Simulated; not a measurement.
System: WS₂, space group P-6m2 (No. 187).

Input of the run:
```
crystal:
  lattice:
    - [3.1697138094, 0.0, 0.0]
    - [-1.5848569047, 2.7450526817, 0.0]
    - [0.0, 0.0, 16.9263324982]
  atoms:
    - { symbol: W, position: [0.3333333333, 0.6666666667, 0.0] }
    - { symbol: S, position: [0.6666666667, 0.3333333333, 0.9076850002] }
    - { symbol: S, position: [0.6666666667, 0.3333333333, 0.0923149998] }
kpoints:
  mp_grid: { grid: [9, 9, 2] }
hamiltonian:
  xc: pbe
scf:
  occupations: { method: fixed }
dielectric: {}
```

Launched with:
```bash
dft run input.yaml --threads 2 --pin off --max-ram 2211MiB --backend cpu --events-out ev --progress --plain --runs-dir out
```

Calculation: Born effective charges by linear response at the zone centre, in units of the proton charge, Cartesian axes of the given cell; DFT, PBE, plane waves, PAW. Level: PBE, no spin polarisation.

periodic directions 3; potentials PAW; wave cutoff 420 eV; k mesh 9×9×2.

What does the calculation give for the mean Born effective charge of each atom? The cases: W; S 1; S 2.

The largest in size is that of W, −0.39 e, and the charges add up to 0.00 e. W is the most anisotropic: its diagonal components run from −0.54 to −0.08 e. The Born charge xx, in e, is −0.543 for W, 0.272 for S 1 and 0.272 for S 2. The Born charge zz, in e, is −0.077 for W, 0.039 for S 1 and 0.039 for S 2.

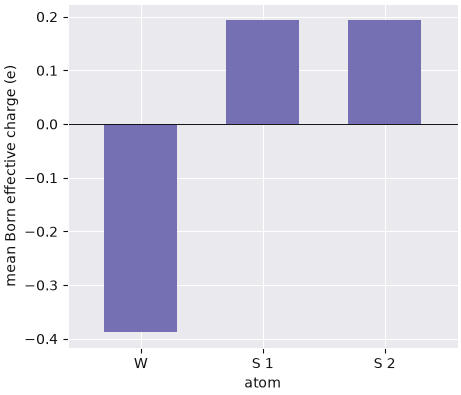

Time and hardware: the run behind this (3 atoms in its input) took 25 s of wall time on 2 threads of Intel Xeon 6975P-C (Granite Rapids), with a peak memory of 0.91 GiB. The host was shared with other jobs. The program was a development build.
